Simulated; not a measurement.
**AlSiH$_{2}$F$_{3}$: geometry relaxation**

System: AlSiH$_{2}$F$_{3}$, SMILES F[Si](F)(F)[AlH2].
Method: RKS PBE0-D4/def2-TZVP.

The geometry: PBE-D4/def2-SVP start. Figures and captions count atoms from 1; the log counts them from 0 in places.

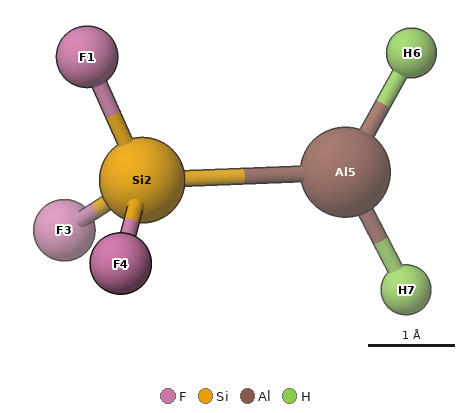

**Figure 1.** The starting structure (ball-and-stick view, seen at a tilt; atoms are numbered from 1 in the order of the input). Sticks mark near contacts.

Input
```yaml
crystal:
  periodic: [false, false, false]
  atoms:
    - {symbol: F, position_ang: [0.585173, -0.849390, 1.996705]}
    - {symbol: Si, position_ang: [0.477596, -0.815481, 0.370430]}
    - {symbol: F, position_ang: [-0.281014, -2.194006, -0.063790]}
    - {symbol: F, position_ang: [2.007347, -0.927107, -0.187439]}
    - {symbol: Al, position_ang: [-0.671687, 1.164911, -0.522492]}
    - {symbol: H, position_ang: [-1.247213, 2.273836, 0.471063]}
    - {symbol: H, position_ang: [-0.809001, 1.279238, -2.110175]}
basis:
  gaussian: {orbitals: def2-TZVP}
hamiltonian: {xc: pbe0, dispersion: d4}
relax: {f_tol: 0.005, max_steps: 150}
```

Launch command:
```bash
dft run in.yaml --threads 2 --pin off --events-out ev --progress --plain --max-ram 4352MiB
```

What the program printed
```
Functional definition: PBE0
  name "PBE0"
  cite "Adamo & Barone, J. Chem. Phys. 110, 6158 (1999) doi:10.1063/1.478522"
  cite "Perdew, Burke & Ernzerhof, Phys. Rev. Lett. 77, 3865 (1996) doi:10.1103/PhysRevLett.77.3865"
  parent pbe
  parameter a = 0.25
  parameter kappa = 0.804
  parameter beta = 0.06672455060314922
  exchange = (1 - a)*pbe_x(kappa = kappa, mu = beta*pi^2/3) + a*exact_x
  correlation = pbe_c(beta = beta)
1103 factors; their error is unknown
mean field evaluation 1: about -22648.5297 eV, gradient 5.3e1 eV
mean field evaluation 2: about -22642.7467 eV, gradient 8.5e1 eV
mean field evaluation 4: about -22652.4682 eV, gradient 7.6e-1 eV
mean field evaluation 8: about -22652.4706 eV, gradient 9.1e-3 eV
mean field evaluation 16: about -22652.5485 eV, gradient 2.4e-5 eV
mean field -22652.54853798 eV, -832.4658043219 hartree, gradient 2.4e-5 eV, S^2 0.000000; 0 other end points of the search recorded, 0 dependent functions left out
the calculation of the forces begins
reference -22652.54857034 eV, -832.4658055110 hartree; 28, 28 occupied and 151, 151 virtual orbitals, 1103 factors
relax step   1: F+E_penalty+E_count = -22652.66690452 eV  Δ(F+E_penalty+E_count) = +0.000e0 eV  max|allowed force component| = 1.406e0 eV/Å  Δτ_max = 0.0000 Å  (26 SCF iters, accepted)
these checks for a lower state are left out or cut short: starts, cluster_reference, orbital_swaps, neighbouring_geometries, increment
1103 factors; their error is unknown
mean field -22652.61327518 eV, -832.4681833701 hartree, gradient 2.6e-5 eV, S^2 0.000000; 0 other end points of the search recorded, 0 dependent functions left out
the calculation of the forces begins
reference -22652.61330759 eV, -832.4681845612 hartree; 28, 28 occupied and 151, 151 virtual orbitals, 1103 factors
relax step   2: F+E_penalty+E_count = -22652.73192265 eV  Δ(F+E_penalty+E_count) = -6.502e-2 eV  max|allowed force component| = 8.578e-1 eV/Å  Δτ_max = 0.0209 Å  (28 SCF iters, accepted)
these checks for a lower state are left out or cut short: starts, cluster_reference, orbital_swaps, neighbouring_geometries, increment
1103 factors; their error is unknown
mean field -22652.64469376 eV, -832.4693379818 hartree, gradient 1.0e-5 eV, S^2 0.000000; 0 other end points of the search recorded, 0 dependent functions left out
the calculation of the forces begins
reference -22652.64472630 eV, -832.4693391773 hartree; 28, 28 occupied and 151, 151 virtual orbitals, 1103 factors
relax step   3: F+E_penalty+E_count = -22652.76373960 eV  Δ(F+E_penalty+E_count) = -3.182e-2 eV  max|allowed force component| = 1.054e-1 eV/Å  Δτ_max = 0.0427 Å  (29 SCF iters, accepted)
these checks for a lower state are left out or cut short: starts, cluster_reference, orbital_swaps, neighbouring_geometries, increment
1103 factors; their error is unknown
mean field evaluation 32: about -22652.5577 eV, gradient 1.8e0 eV
mean field -22652.64527834 eV, -832.4693594644 hartree, gradient 2.5e-5 eV, S^2 0.000000; 0 other end points of the search recorded, 0 dependent functions left out
the calculation of the forces begins
reference -22652.64531085 eV, -832.4693606592 hartree; 28, 28 occupied and 151, 151 virtual orbitals, 1103 factors
relax step   4: F+E_penalty+E_count = -22652.76434083 eV  Δ(F+E_penalty+E_count) = -6.012e-4 eV  max|allowed force component| = 1.408e-1 eV/Å  Δτ_max = 0.0240 Å  (27 SCF iters, accepted)
these checks for a lower state are left out or cut short: starts, cluster_reference, orbital_swaps, neighbouring_geometries, increment
1103 factors; their error is unknown
mean field -22652.64611623 eV, -832.4693902563 hartree, gradient 9.5e-6 eV, S^2 0.000000; 0 other end points of the search recorded, 0 dependent functions left out
the calculation of the forces begins
reference -22652.64614874 eV, -832.4693914511 hartree; 28, 28 occupied and 151, 151 virtual orbitals, 1103 factors
relax step   5: F+E_penalty+E_count = -22652.76513191 eV  Δ(F+E_penalty+E_count) = -7.911e-4 eV  max|allowed force component| = 6.008e-3 eV/Å  Δτ_max = 0.0077 Å  (29 SCF iters, accepted)
these checks for a lower state are left out or cut short: starts, cluster_reference, orbital_swaps, neighbouring_geometries, increment
1103 factors; their error is unknown
mean field -22652.64611653 eV, -832.4693902674 hartree, gradient 8.7e-5 eV, S^2 0.000000; 0 other end points of the search recorded, 0 dependent functions left out
the calculation of the forces begins
reference -22652.64614904 eV, -832.4693914622 hartree; 28, 28 occupied and 151, 151 virtual orbitals, 1103 factors
relax step   6: F+E_penalty+E_count = -22652.76514053 eV  Δ(F+E_penalty+E_count) = -8.618e-6 eV  max|allowed force component| = 1.021e-3 eV/Å  Δτ_max = 0.0015 Å  (19 SCF iters, accepted)
1103 factors; their error is unknown
mean field evaluation 64: about -22652.6461 eV, gradient 1.2e-3 eV
```

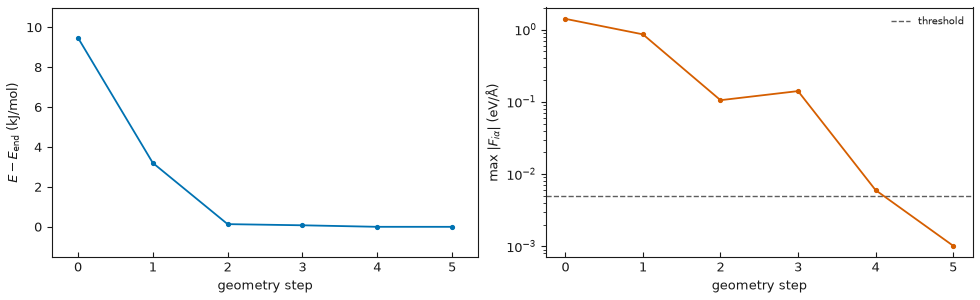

**Figure 2.** Progress of the relaxation, step by step (the first geometry is step 0 here and step 1 in the log).

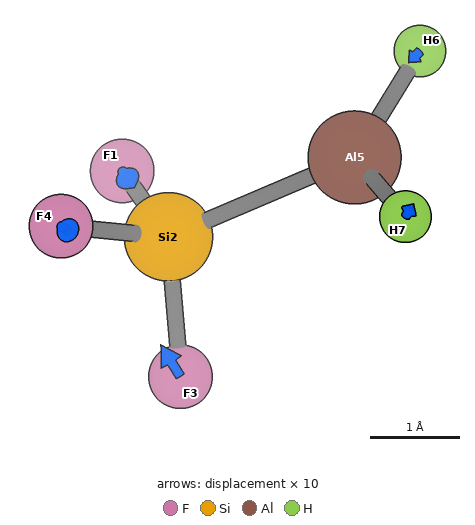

**Figure 3.** The starting structure with the displacements as blue arrows, magnified 10 times (ball-and-stick view, seen at a tilt). The two geometries are laid on each other by the best rigid fit. Over 5 geometry steps the energy falls by 9.48 kJ/mol. Largest force component: 1.4 eV/Å at the start, 0.001 eV/Å at the end. The largest moves after the best rigid fit, 0.044 Å, are those of F3 and F4. Largest moves by element: F 0.044 Å, H 0.021 Å, Si 0.008 Å, Al 0.006 Å. Among the contacts that change: F1–Si2 1.630 → 1.588 Å, Al5–H6 1.596 → 1.581 Å, Si2–Al5 2.458 → 2.466 Å. (Atoms are counted from 1 in the order of the input.)

```
mean field -22652.64611653 eV, -832.4693902674 hartree, gradient 8.7e-5 eV, S^2 0.000000; 1 other end points of the search recorded, 0 dependent functions left out
the calculation of the forces begins
reference -22652.64614904 eV, -832.4693914622 hartree; 28, 28 occupied and 151, 151 virtual orbitals, 1103 factors
Total energy: -22652.76517304 eV, -832.4737655136 hartree
Atom 0 at     0.581583    -0.848635     1.954292 Å, force     0.000079     0.000316     0.000954 eV/Å
Atom 1 at     0.480824    -0.822443     0.370206 Å, force    -0.000200     0.000316    -0.000360 eV/Å
Atom 2 at    -0.248779    -2.172429    -0.043452 Å, force     0.001021     0.000062    -0.000121 eV/Å
Atom 3 at     1.972902    -0.939812    -0.164322 Å, force    -0.000845    -0.000752     0.000231 eV/Å
Atom 4 at    -0.671255     1.163893    -0.528128 Å, force    -0.000105    -0.000139    -0.001007 eV/Å
Atom 5 at    -1.237482     2.257781     0.463441 Å, force     0.000319    -0.000368     0.000861 eV/Å
Atom 6 at    -0.816592     1.293647    -2.097735 Å, force    -0.000268     0.000566    -0.000557 eV/Å
Dipole moment:    -0.227355     0.393800    -0.164903 e Å
```

Trajectory as extended XYZ (Å, eV, eV/Å), 6 frames, from step=1 to step=6
```
7
Properties=species:S:1:pos:R:3:forces:R:3 step=1 energy=-22652.66690
F     0.5852   -0.8494    1.9967   -0.0607  -0.0314  -1.4062
Si    0.4776   -0.8155    0.3704    0.6791  -1.1769   0.5161
F    -0.2810   -2.1940   -0.0638    0.7015   1.1400   0.4047
F     2.0073   -0.9271   -0.1874   -1.3001   0.0331   0.5103
Al   -0.6717    1.1649   -0.5225   -0.1256   0.2161  -0.1283
H    -1.2472    2.2738    0.4711    0.0852  -0.1625  -0.1245
H    -0.8090    1.2792   -2.1102    0.0207  -0.0183   0.2280
7
Properties=species:S:1:pos:R:3:forces:R:3 step=2 energy=-22652.73192
F     0.5871   -0.8549    1.9792   -0.0583   0.0172  -0.8578
Si    0.4758   -0.8139    0.3710    0.4506  -0.7807   0.3250
F    -0.2662   -2.1838   -0.0532    0.4043   0.7138   0.2318
F     1.9902   -0.9316   -0.1764   -0.7936   0.0457   0.2948
Al   -0.6746    1.1703   -0.5299   -0.0077   0.0092   0.0007
H    -1.2401    2.2615    0.4659    0.0060  -0.0109  -0.0199
H    -0.8109    1.2843   -2.1023   -0.0013   0.0057   0.0254
7
Properties=species:S:1:pos:R:3:forces:R:3 step=3 energy=-22652.76374
F     0.5749   -0.8366    1.9426    0.0068   0.0024   0.1054
Si    0.4831   -0.8234    0.3598   -0.0058   0.0176   0.0398
F    -0.2432   -2.1768   -0.0409   -0.0438  -0.0387  -0.0458
F     1.9778   -0.9528   -0.1595    0.0363   0.0223  -0.0477
Al   -0.6738    1.1662   -0.5218    0.0174  -0.0122  -0.0502
H    -1.2415    2.2624    0.4648    0.0009  -0.0055   0.0201
H    -0.8162    1.2930   -2.0907   -0.0117   0.0140  -0.0216
7
Properties=species:S:1:pos:R:3:forces:R:3 step=4 energy=-22652.76434
F     0.5837   -0.8519    1.9589    0.0152  -0.0274   0.0554
Si    0.4812   -0.8233    0.3771   -0.0540   0.1120  -0.1408
F    -0.2516   -2.1671   -0.0483    0.0028  -0.0420   0.0277
F     1.9695   -0.9343   -0.1683    0.0251  -0.0232   0.0273
Al   -0.6709    1.1640   -0.5301    0.0226  -0.0421   0.0615
H    -1.2361    2.2559    0.4633   -0.0080   0.0161  -0.0043
H    -0.8147    1.2888   -2.0982   -0.0037   0.0066  -0.0268
7
Properties=species:S:1:pos:R:3:forces:R:3 step=5 energy=-22652.76513
F     0.5821   -0.8492    1.9548   -0.0005  -0.0007   0.0003
Si    0.4808   -0.8224    0.3708   -0.0003   0.0009  -0.0060
F    -0.2483   -2.1722   -0.0443   -0.0029   0.0003   0.0032
F     1.9725   -0.9404   -0.1647    0.0015   0.0030   0.0018
Al   -0.6715    1.1644   -0.5276    0.0019  -0.0035  -0.0011
H    -1.2382    2.2590    0.4629    0.0007  -0.0011   0.0010
H    -0.8162    1.2929   -2.0975   -0.0004   0.0010   0.0008
7
Properties=species:S:1:pos:R:3:forces:R:3 step=6 energy=-22652.76514
F     0.5816   -0.8486    1.9543    0.0001   0.0003   0.0010
Si    0.4808   -0.8224    0.3702   -0.0002   0.0003  -0.0004
F    -0.2488   -2.1724   -0.0435    0.0010   0.0001  -0.0001
F     1.9729   -0.9398   -0.1643   -0.0008  -0.0008   0.0002
Al   -0.6713    1.1639   -0.5281   -0.0001  -0.0001  -0.0010
H    -1.2375    2.2578    0.4634    0.0003  -0.0004   0.0009
H    -0.8166    1.2936   -2.0977   -0.0003   0.0006  -0.0006
```

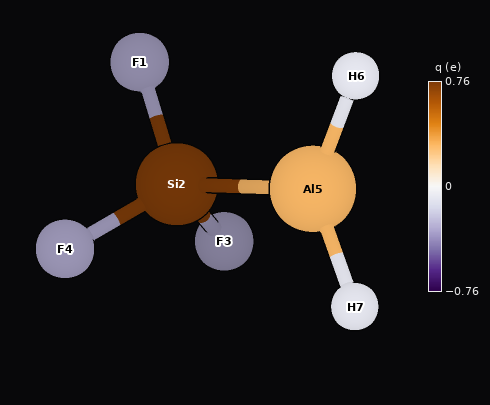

**Figure 4.** Mulliken charges, as the colour of each atom (ball-and-stick view, seen at a tilt; atoms are numbered from 1 in the order of the input). By element: F −0.29, Si +0.73, Al +0.29 and H −0.08 e.

Summary

```tsv
quantity	value
outcome	converged
total energy	−22652.7652 eV
mean-field energy	−22652.6461 eV
dispersion energy	−0.1190 eV
SCF solution under orbital rotations	stable
largest force (length of the vector) at the end	0.001 eV/Å
dipole moment	2.32 D
hardware	2 threads of Arm Neoverse V1, 23 GiB of memory available, shared host
wall time	27 s (CPU time 52 s)
peak memory	0.4 GiB
```
